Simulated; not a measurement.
Geometry relaxation of BaTiO₃

- system: BaTiO₃ (15 atoms in the cell)
- method: DFT r2SCAN, scalar-relativistic, plane waves, PAW, no spin polarisation

The structure derives from a Materials Project entry. It belongs to a series of runs on one base structure; here: 0 of 3 Ba sites taken by Cd, cell and atoms relaxed. Figures and captions count atoms from 1; the log counts them from 0 in places.

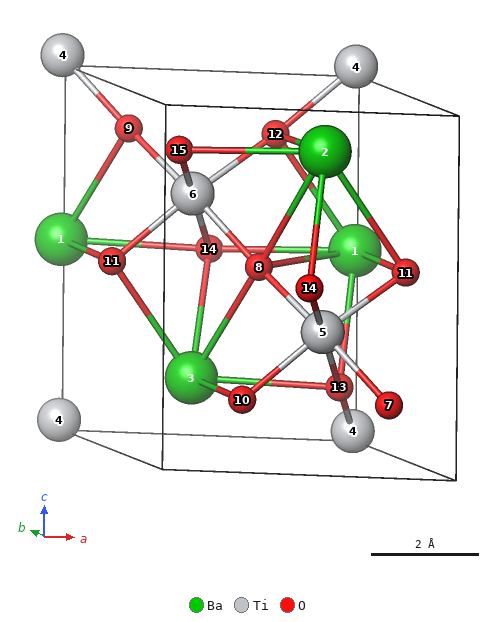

Fig. 1: The input geometry (ball-and-stick view of the cell of the calculation, seen slightly off an axis; atoms are numbered from 1 in the order of the input). An atom can appear more than once, as a periodic image.

### Input file
```yaml
crystal:
  lattice:
    - [3.9727519266, -3.9727519266, 0.0]
    - [0.0, 3.9727519266, -4.1114104749]
    - [3.9727519266, 3.9727519266, 4.1114104749]
  atoms:
    - { symbol: Ba, position: [0.971675135, 0.9433502699, 0.528324865] }
    - { symbol: Ba, position: [0.6383418016, 0.2766836033, 0.8616581984] }
    - { symbol: Ba, position: [0.3050084683, 0.6100169366, 0.1949915317] }
    - { symbol: Ti, position: [0.9656416314, 0.9312832629, 0.0343583686] }
    - { symbol: Ti, position: [0.6323082981, 0.2646165962, 0.3676917019] }
    - { symbol: Ti, position: [0.2989749648, 0.5979499295, 0.7010250352] }
    - { symbol: O, position: [0.81234717, 0.1246943399, 0.18765283] }
    - { symbol: O, position: [0.4790138366, 0.4580276733, 0.5209861634] }
    - { symbol: O, position: [0.1456805033, 0.7913610066, 0.8543194967] }
    - { symbol: O, position: [0.31234717, 0.1246943399, 0.18765283] }
    - { symbol: O, position: [0.9790138366, 0.4580276733, 0.5209861634] }
    - { symbol: O, position: [0.6456805033, 0.7913610066, 0.8543194967] }
    - { symbol: O, position: [0.817989897, 0.635979794, 0.182010103] }
    - { symbol: O, position: [0.4846565636, 0.9693131273, 0.5153434364] }
    - { symbol: O, position: [0.1513232303, 0.3026464606, 0.8486767697] }
basis:
  ecutwfc: 500
kpoints:
  mp_grid: { grid: [6, 6, 4] }
hamiltonian:
  xc: r2scan
scf:
  occupations: { method: gaussian, width: 0.02 }
output:
  forces: true
  stress: true
  eigenvalues: true
relax:
  adjacent_minimum: "off"
  f_tol: 0.015
  max_steps: 60
  cell: { stress_tol: 0.15 }
```

Hardware: 2 threads of Arm Neoverse V1, 24 GiB of memory available, shared host.

Launched with:
```bash
dft run input.yaml --threads 2 --pin off --max-ram 5120MiB --backend cpu --events-out ev --progress --plain --runs-dir out
```

### Output
```
Engine: dft, aarch64-unknown-linux-gnu
Pseudopotentials: kind: paw
Pseudopotential: Ba, paw, valence charge 10, recommended cutoff 500 eV (meta_gga), Ba.paw
Pseudopotential: Ti, paw, valence charge 12, recommended cutoff 500 eV (meta_gga), Ti.paw
Pseudopotential: O, paw, valence charge 6, recommended cutoff 500 eV (meta_gga), O.paw
Functional definition: r2SCAN
  parameter k0 = 0.174
  parameter k1 = 0.065
  parameter a1 = 4.9479
  exchange = r2scan_x(k0 = k0, k1 = k1, a1 = a1)
  correlation = r2scan_c
Crystal: 15 atoms, lattice volume = 194.668 Å³
Basis set: ecut = 500 eV, 4957 PW (Γ), exchange–correlation on 180×180×216 points (64 copies of the dense FFT grid, shifted against one another)
Bands: 75, of which v1, the nominal top of the filled ones, is band 60 counted from 1 (59 counted from 0)
Symmetry: 6 space group operations
Space group: P4mm (ITA 99), of the structure as read, at distance tolerance 5.8e-5 Å
k-points: 47 of 144 (time reversal used)
Non-local potential: Ba, projectors of the file, l = 0: 3, l = 1: 2, l = 2: 2, l = 3: 2
Non-local potential: Ti, projectors of the file, l = 0: 3, l = 1: 2, l = 2: 3, l = 3: 1
Non-local potential: O, projectors of the file, l = 0: 2, l = 1: 2, l = 2: 1
PAW form: soft (Blöchl's): semilocal exchange-correlation on the pseudo side does not see the compensation charge
PAW frozen core: Ba, regenerated for the run's functional (the file was generated under x = pbe(κ = 0.804, μ = 0.2195149727645171), c = pbe(β = 0.06672455060314922))
PAW frozen core: Ti, regenerated for the run's functional (the file was generated under x = pbe(κ = 0.804, μ = 0.2195149727645171), c = pbe(β = 0.06672455060314922))
PAW frozen core: O, regenerated for the run's functional (the file was generated under x = pbe(κ = 0.804, μ = 0.2195149727645171), c = pbe(β = 0.06672455060314922))
PAW one-centre angular grid: Ba, 302 points (default); XC on 160 Gauss nodes
PAW one-centre angular grid: Ti, 590 points (default); XC on 160 Gauss nodes
PAW one-centre angular grid: O, 302 points (default); XC on 160 Gauss nodes
Initial density: superposition of atomic densities (neutral atoms: chi_scale 0, normalization atom), corrected by the library's trained network
Initial wavefunctions: pseudopotential atomic-orbital guess
Functional: x = r2scan, c = r2scan; τ floored in thin density (d = 2e-4 eV/Å³)
SCF iter   1: F=—  HF=-30551.190695 eV  |F-HF|=—  |Δ(HF+E_count)|=         —  Δρ=2.09e-2  dr2=1.07e0  dr2_τ=7.30e-1  ethr=1.77e-3  ⟨swp⟩=6.0  Hψ=14808  notcnv=0  defer=40
preconditioner: auto → Resta (q_TF=auto, 2.517 Å⁻¹)  ε∞=5.0  [insulator: Δε(μ)=2.729 eV  Ē_g=13.050 eV  σ=0.020 eV  W_gap=1.00  n_scr=52 (ndim 8)  ℏωp=26.1 eV  f_vac=0.000  D(μ)=0.00/eV (n_scr^D=0)  ε∞_Penn≈5.0]
SCF iter   2: F=—  HF=-30551.503517 eV  |F-HF|=—  |Δ(HF+E_count)|=   3.13e-1  Δρ=1.09e-2  dr2=1.39e-1  dr2_τ=5.81e-2  ethr=8.94e-4  ⟨swp⟩=4.0  Hψ=7651  notcnv=0  defer=321
SCF iter   3: F=—  HF=-30551.484831 eV  |F-HF|=—  |Δ(HF+E_count)|=   1.87e-2  Δρ=3.57e-3  dr2=1.67e-2  dr2_τ=1.26e-3  ethr=1.16e-4  ⟨swp⟩=3.0  Hψ=5229  notcnv=0  defer=321
SCF iter   4: F=—  HF=-30551.482691 eV  |F-HF|=—  |Δ(HF+E_count)|=   2.14e-3  Δρ=1.48e-3  dr2=3.02e-3  dr2_τ=4.76e-4  ethr=1.39e-5  ⟨swp⟩=2.0  Hψ=5832  notcnv=0  defer=321
SCF iter   5: F=—  HF=-30551.482275 eV  |F-HF|=—  |Δ(HF+E_count)|=   4.16e-4  Δρ=3.51e-4  dr2=1.83e-4  dr2_τ=1.91e-5  ethr=2.52e-6  ⟨swp⟩=2.0  Hψ=4921  notcnv=0  defer=321
SCF iter   6: F=—  HF=-30551.482283 eV  |F-HF|=—  |Δ(HF+E_count)|=   8.96e-6  Δρ=1.60e-4  dr2=4.26e-5  dr2_τ=6.83e-6  ethr=1.53e-7  ⟨swp⟩=2.0  Hψ=5302  notcnv=0  defer=321
SCF iter   7: F=—  HF=-30551.482346 eV  |F-HF|=—  |Δ(HF+E_count)|=   6.28e-5  Δρ=4.99e-5  dr2=5.29e-6  dr2_τ=2.72e-7  ethr=3.55e-8  ⟨swp⟩=2.0  Hψ=4972  notcnv=0  defer=321
SCF iter   8: F=—  HF=-30551.482346 eV  |F-HF|=—  |Δ(HF+E_count)|=   3.78e-8  Δρ=1.72e-5  dr2=6.56e-7  dr2_τ=4.08e-8  ethr=4.41e-9  ⟨swp⟩=2.0  Hψ=5258  notcnv=0  defer=321
SCF iter   9: F=-30551.482346 eV  HF=-30551.482346 eV  |F-HF|=3.39e-8  |Δ(HF+E_count)|=   8.18e-8  Δρ=4.38e-6  dr2=4.05e-8  dr2_τ=7.39e-10  ethr=8.33e-11  ⟨swp⟩=10.6  Hψ=15898  notcnv=0
SCF 1 converged in 9 iterations: F = -30551.482346 eV  dr2 = 4.05e-8
  greatest PAW one-centre occupation: 0.999 electrons in one spin orbital (limit 2), on the Ti atom at site 5 (counted from 0), in its partial waves of l = 0
relax step   1: F+E_penalty+E_count = -30551.48234610 eV  Δ(F+E_penalty+E_count) = +0.000e0 eV  max|allowed force component| = 4.501e-3 eV/Å  Δτ_max = 0.0000 Å  P = +0.001 GPa  Ω = 194.668 Å³  (9 SCF iters, dr2 threshold 1.00e-7 eV, accepted)
Initial density: handed on by an earlier stage of this run
Initial wavefunctions: pseudopotential atomic-orbital guess (no wavefunctions were taken with the density)
iter 1 solved again at ethr=7.86e-8 eV; its pass at ethr=3.10e-3 eV (dr2=9.43e-5 eV) is discarded
SCF iter   1: F=—  HF=-30551.482257 eV  |F-HF|=—  |Δ(HF+E_count)|=         —  Δρ=4.47e-6  dr2=4.29e-8  dr2_τ=8.77e-10  ethr=7.86e-8  ⟨swp⟩=3.4  Hψ=25159  notcnv=0
preconditioner: auto → Resta (q_TF=auto, 2.517 Å⁻¹)  ε∞=5.2  [insulator: Δε(μ)=2.229 eV  Ē_g=12.672 eV  σ=0.020 eV  W_gap=1.00  n_scr=52 (ndim 8)  ℏωp=26.1 eV  f_vac=0.000  D(μ)=0.00/eV (n_scr^D=0)  ε∞_Penn≈5.2]
SCF iter   2: F=—  HF=-30551.482346 eV  |F-HF|=—  |Δ(HF+E_count)|=   8.89e-5  Δρ=2.49e-6  dr2=1.06e-8  dr2_τ=3.04e-9  ethr=3.58e-11  ⟨swp⟩=2.6  Hψ=6743  notcnv=0
SCF iter   3: F=-30551.482346 eV  HF=-30551.482346 eV  |F-HF|=1.75e-10  |Δ(HF+E_count)|=   1.50e-9  Δρ=6.30e-7  dr2=4.95e-10  dr2_τ=6.52e-11  ethr=1.13e-12  ⟨swp⟩=4.4  Hψ=14857  notcnv=0
SCF 2 converged in 3 iterations: F = -30551.482346 eV  dr2 = 4.95e-10
relax step   2: F+E_penalty+E_count = -30551.48234613 eV  Δ(F+E_penalty+E_count) = -2.807e-8 eV  max|allowed force component| = 4.546e-3 eV/Å  Δτ_max = 0.0000 Å  P = +0.001 GPa  Ω = 194.668 Å³  stress off target by 4.93e-2 GPa  SCF on the basis re-selected at this cell (its energy is not comparable with the rows above)  (3 SCF iters)
```

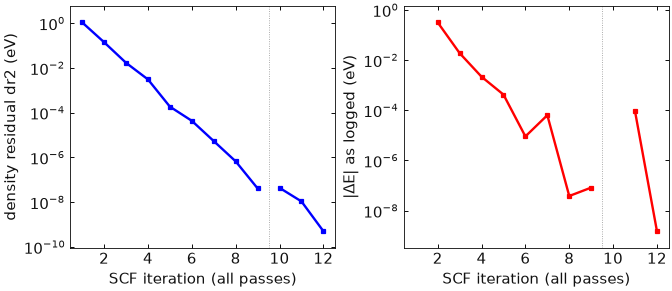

Fig. 2: Convergence of the self-consistent field: density residual dr2 and size of the energy change against the SCF iteration. The dotted lines part the SCF passes of the relaxation: geometry steps, rejected trials and re-solves on a re-selected basis. The passes take 9 and 3 iterations.

```
basis re-selected at this cell: Δ(F+E_penalty+E_count) = -2.807e-8 eV, ΔP = -0.000 GPa vs the last step (what re-selecting the basis moved, of the pressure what is left beyond the Pulay correction that the steps carried, after the strain that the cell walked since its last selection, with what the two solves' SCF thresholds leave and, on support functions, any second-order correction that the steps lacked; it is no measure of the basis error at this ecutwfc). This SCF's stress stands 4.93e-2 GPa from its target on what of the cell is left free (relax.cell.stress_tol is 1.50e-1 GPa) and its largest allowed force component is 4.55e-3 eV/Å (relax.f_tol is 1.50e-2 eV/Å): within both
SCF converged after 3 iterations
Free energy (F): -30551.482346 eV
Harris-Foulkes:  -30551.482346 eV  (|F-HF|=1.75e-10)
Internal energy: -30551.482346 eV  (E = F + TS)
E sigma→0 (E₀):  -30551.482346 eV
Fermi energy:    11.104896 eV
--- Per-component energies (eV) ---
  E_band       = -539.828535
  E_kinetic    = 2922.338304
  E_local      = -6392.900721  (includes V_loc(G=0)·N_el)
  E_nonlocal   = 599.132445
  E_hartree    = 2498.863526
  E_xc         = -1425.903527
  E_vxc        = -1812.916631  (∫ρ·V_xc dr)
  E_paw        = -20355.601833  (= ΣΔE_a)
  E_vpaw       = -963.717178  (= ΣTr[D̂ρ^β])
  E_aug_tail   = 0.009408  (compensation charges beyond the density's cutoff)
  E_vtau       = 110.497997  (kinetic-family band-sum trace: ∫τ·v_τ [+ j·A + Jᵃ·Aᵃ] dr)
  E_ewald      = -8396.583356
  E_core_change = -0.836592  (= ΣΔE_core)
  E_smearing   = -0.000000  (= −TS)
  E_closure    = -0.000000  (closes the sum)
  Σ components = -30551.482346   (vs F -30551.482346, Δ=0.00e0)
--- Forces (eV/Å), atoms counted from 1 ---
  atom   1  Ba    -0.00000023    -0.00000023     0.00001687
  atom   2  Ba    -0.00000023    -0.00000023     0.00001687
  atom   3  Ba    -0.00000023    -0.00000023     0.00001687
  atom   4  Ti    -0.00000660    -0.00000660    -0.00437164
  atom   5  Ti    -0.00000660    -0.00000660    -0.00437164
  atom   6  Ti    -0.00000660    -0.00000660    -0.00437164
  atom   7  O     -0.00000293     0.00000284    -0.00010070
  atom   8  O     -0.00000293     0.00000284    -0.00010070
  atom   9  O     -0.00000293     0.00000284    -0.00010070
  atom  10  O      0.00000284    -0.00000293    -0.00010070
  atom  11  O      0.00000284    -0.00000293    -0.00010070
  atom  12  O      0.00000284    -0.00000293    -0.00010070
  atom  13  O     -0.00000513    -0.00000513     0.00454321
  atom  14  O     -0.00000513    -0.00000513     0.00454321
  atom  15  O     -0.00000513    -0.00000513     0.00454321
  max |Σ_I F_I| component: 3.89e-5 eV/Å
--- Stress (GPa, compression-positive) ---
       -0.022706      -0.000120       0.000017
       -0.000120      -0.022706       0.000017
        0.000017       0.000017       0.049280
  P = ⅓ Tr σ = 0.0013 GPa (0.013 kbar)
--- Band table (eV; the first three rows and the last of 47) ---
  k-point 0: bands = ["-48.7950", "-48.7930", "-48.7930", "-24.0827", "-24.0827", "-24.0563", "-23.9782", "-23.9782", "-23.9778", "-23.9778", "-23.9355", "-23.9355", "-15.5509", "-15.3335", "-15.3335", "-7.9676", "-7.5476", "-7.5476", "-7.4082", "-7.2804", "-7.2436", "-7.2436", "-7.1196", "-7.1196", "-0.7554", "-0.7554", "-0.6659", "-0.6659", "-0.3557", "-0.3002", "-0.3002", "-0.2926", "-0.2926", "5.8857", "5.8857", "6.3959", "6.3959", "6.4143", "6.4143", "6.9185", "6.9185", "7.3720", "7.3720", "7.4160", "7.4160", "7.4539", "7.5524", "7.5524", "8.3711", "8.3711", "8.6574", "9.1734", "9.1734", "9.2855", "9.2855", "9.2986", "9.5185", "9.5185", "9.5603", "9.5603", "12.2193", "12.7022", "12.7022", "14.0300", "14.0300", "14.0599", "14.0599", "14.1290", "14.1290", "14.4361", "14.6243", "15.2922", "15.7101", "16.8414", "16.8414"]
  k-point 1: bands = ["-48.7948", "-48.7936", "-48.7925", "-24.0889", "-24.0741", "-24.0587", "-23.9881", "-23.9880", "-23.9644", "-23.9638", "-23.9395", "-23.9393", "-15.5269", "-15.3949", "-15.2937", "-7.9645", "-7.7788", "-7.4018", "-7.3526", "-7.3266", "-7.2711", "-7.1874", "-7.1182", "-7.0599", "-0.9723", "-0.9103", "-0.7423", "-0.5171", "-0.4453", "-0.3303", "-0.3068", "-0.1979", "0.0523", "5.5612", "6.1258", "6.1597", "6.1730", "6.6743", "6.7655", "7.1788", "7.2467", "7.3252", "7.3932", "7.4016", "7.4307", "7.4580", "7.4956", "7.5036", "8.1273", "8.1618", "8.6669", "8.9490", "9.0164", "9.0509", "9.3142", "9.3673", "9.4600", "9.4825", "9.5384", "9.8483", "12.4721", "12.7927", "12.8120", "13.5217", "13.6063", "13.6549", "14.3793", "14.3834", "14.4550", "14.7818", "14.8774", "15.6723", "16.0749", "16.2326", "16.4446"]
  k-point 2: bands = ["-48.7943", "-48.7943", "-48.7923", "-24.0911", "-24.0653", "-24.0653", "-23.9917", "-23.9917", "-23.9502", "-23.9502", "-23.9497", "-23.9497", "-15.4666", "-15.4666", "-15.2800", "-7.9204", "-7.9204", "-7.3775", "-7.3775", "-7.2944", "-7.2408", "-7.2408", "-7.0357", "-7.0357", "-1.0591", "-1.0591", "-0.8990", "-0.3611", "-0.3611", "-0.3347", "-0.3347", "0.0229", "0.0229", "5.4187", "6.0268", "6.0624", "6.6570", "6.6570", "7.0824", "7.0824", "7.1609", "7.1609", "7.3761", "7.4470", "7.4470", "7.6836", "7.6836", "7.7656", "7.7656", "8.1909", "8.1909", "8.8289", "8.8289", "9.1172", "9.1172", "9.3086", "9.3086", "9.6458", "9.6458", "9.9905", "12.9720", "12.9720", "13.1423", "13.1423", "13.1453", "13.1453", "14.4986", "14.4986", "14.5741", "15.4952", "15.4952", "15.5595", "15.5595", "16.6151", "16.6151"]
  k-point 46: bands = ["-48.7939", "-48.7935", "-48.7934", "-24.0870", "-24.0808", "-24.0541", "-23.9949", "-23.9856", "-23.9742", "-23.9527", "-23.9445", "-23.9328", "-15.4237", "-15.3750", "-15.3712", "-8.0641", "-7.8600", "-7.6865", "-7.3556", "-7.3555", "-7.3168", "-7.1589", "-7.1093", "-7.0887", "-0.5592", "-0.4306", "-0.2960", "-0.2692", "-0.2563", "-0.1841", "-0.0547", "-0.0411", "-0.0037", "5.7430", "5.9718", "6.0721", "6.2111", "6.3150", "6.4437", "6.6847", "7.0190", "7.0540", "7.0907", "7.1802", "7.3652", "7.4308", "7.5610", "7.6108", "7.7133", "8.0552", "8.2628", "8.4936", "8.6490", "8.7395", "8.9374", "8.9449", "9.1116", "9.1808", "9.3038", "9.3810", "12.8455", "13.5532", "13.6678", "13.6693", "13.7027", "13.8066", "13.9120", "13.9557", "14.1086", "14.8477", "15.2529", "16.1910", "16.3447", "17.0601", "17.1900"]
--- Relaxed structure (1 steps of the walk, 1 accepted, 1 SCFs on fresh bases) ---
  F+E_penalty+E_count = -30551.48234613 eV   max|allowed force component| = 4.546e-3 eV/Å   (the final SCF, on the basis selected at the relaxed cell)
  cell:  # Å, volume = 194.6682 Å³
    - [3.9727519266, -3.9727519266, 0.0]
    - [0.0, 3.9727519266, -4.1114104749]
    - [3.9727519266, 3.9727519266, 4.1114104749]
  atoms:
    - { symbol: Ba, position: [0.9716751349666665, 0.9433502699333334, 0.5283248650333334] }
    - { symbol: Ba, position: [0.6383418016333332, 0.2766836032666666, 0.8616581983666667] }
    - { symbol: Ba, position: [0.3050084683, 0.6100169366, 0.19499153169999997] }
    - { symbol: Ti, position: [0.9656416314333334, 0.9312832628666666, 0.034358368566666575] }
    - { symbol: Ti, position: [0.6323082980999998, 0.2646165962, 0.3676917019] }
    - { symbol: Ti, position: [0.29897496476666663, 0.5979499295333333, 0.7010250352333334] }
    - { symbol: O, position: [0.8123471699666666, 0.12469433993333334, 0.18765283003333333] }
    - { symbol: O, position: [0.4790138366333333, 0.45802767326666666, 0.5209861633666667] }
    - { symbol: O, position: [0.14568050329999993, 0.7913610066, 0.8543194967] }
    - { symbol: O, position: [0.31234716996666656, 0.12469433993333334, 0.18765283003333333] }
    - { symbol: O, position: [0.9790138366333331, 0.45802767326666666, 0.5209861633666667] }
    - { symbol: O, position: [0.6456805032999998, 0.7913610066, 0.8543194967] }
    - { symbol: O, position: [0.8179898969833332, 0.6359797939666665, 0.18201010303333337] }
    - { symbol: O, position: [0.48465656365, 0.9693131273, 0.5153434363666666] }
    - { symbol: O, position: [0.1513232303166666, 0.3026464606333332, 0.8486767696999999] }
```

### Trajectory as extended XYZ (Å, eV, eV/Å), 2 frames, from step=1 to step=2
```
15
Lattice="3.9728 -3.9728 0.0000 0.0000 3.9728 -4.1114 3.9728 3.9728 4.1114" Properties=species:S:1:pos:R:3:forces:R:3 step=1 energy=-30551.48235 pressure_GPa=0.00
Ba    5.9591    1.9864   -1.7063    0.0000   0.0000   0.0000
Ba    5.9591    1.9864    2.4051    0.0000   0.0000   0.0000
Ba    1.9864    1.9864   -1.7063    0.0000   0.0000   0.0000
Ti    3.9728    0.0000   -3.6876    0.0000   0.0000  -0.0043
Ti    3.9728    0.0000    0.4238    0.0000   0.0000  -0.0043
Ti    3.9728    3.9728    0.4238    0.0000   0.0000  -0.0043
O     3.9728   -1.9864    0.2588    0.0000   0.0000  -0.0001
O     3.9728    1.9864    0.2588    0.0000   0.0000  -0.0001
O     3.9728    5.9591    0.2588    0.0000   0.0000  -0.0001
O     1.9864    0.0000    0.2588    0.0000   0.0000  -0.0001
O     5.9591    0.0000    0.2588    0.0000   0.0000  -0.0001
O     5.9591    3.9728    0.2588    0.0000   0.0000  -0.0001
O     3.9728    0.0000   -1.8665    0.0000   0.0000   0.0045
O     3.9728    3.9728   -1.8665    0.0000   0.0000   0.0045
O     3.9728    3.9728    2.2450    0.0000   0.0000   0.0045
15
Lattice="3.9728 -3.9728 0.0000 0.0000 3.9728 -4.1114 3.9728 3.9728 4.1114" Properties=species:S:1:pos:R:3:forces:R:3 step=2 energy=-30551.48235 pressure_GPa=0.00
Ba    5.9591    1.9864   -1.7063    0.0000   0.0000   0.0000
Ba    5.9591    1.9864    2.4051    0.0000   0.0000   0.0000
Ba    1.9864    1.9864   -1.7063    0.0000   0.0000   0.0000
Ti    3.9728    0.0000   -3.6876    0.0000   0.0000  -0.0044
Ti    3.9728    0.0000    0.4238    0.0000   0.0000  -0.0044
Ti    3.9728    3.9728    0.4238    0.0000   0.0000  -0.0044
O     3.9728   -1.9864    0.2588    0.0000   0.0000  -0.0001
O     3.9728    1.9864    0.2588    0.0000   0.0000  -0.0001
O     3.9728    5.9591    0.2588    0.0000   0.0000  -0.0001
O     1.9864    0.0000    0.2588    0.0000   0.0000  -0.0001
O     5.9591    0.0000    0.2588    0.0000   0.0000  -0.0001
O     5.9591    3.9728    0.2588    0.0000   0.0000  -0.0001
O     3.9728    0.0000   -1.8665    0.0000   0.0000   0.0045
O     3.9728    3.9728   -1.8665    0.0000   0.0000   0.0045
O     3.9728    3.9728    2.2450    0.0000   0.0000   0.0045
```

### Key numbers

```json
{"quantity": "outcome", "value": "converged"}
{"quantity": "space group (tolerance 0.01 Å)", "value": "P4mm (99)"}
{"quantity": "electrons treated", "value": "120"}
{"quantity": "free energy", "value": "−30551.4823 eV"}
{"quantity": "Fermi energy", "value": "11.105 eV"}
{"quantity": "gap on the k-point mesh", "value": "2.23 eV"}
{"quantity": "pressure", "value": "0.00 GPa"}
{"quantity": "final volume", "value": "194.67 Å³"}
{"quantity": "largest force (length of the vector) at the end", "value": "0.005 eV/Å"}
{"quantity": "final cell", "value": "a = 5.618 Å, b = 5.717 Å, c = 6.962 Å, α = 91.61°, β = 90.00°, γ = 119.43°"}
{"quantity": "wall time", "value": "3.1 min (CPU time 6.1 min)"}
{"quantity": "peak memory", "value": "1.2 GiB"}
```
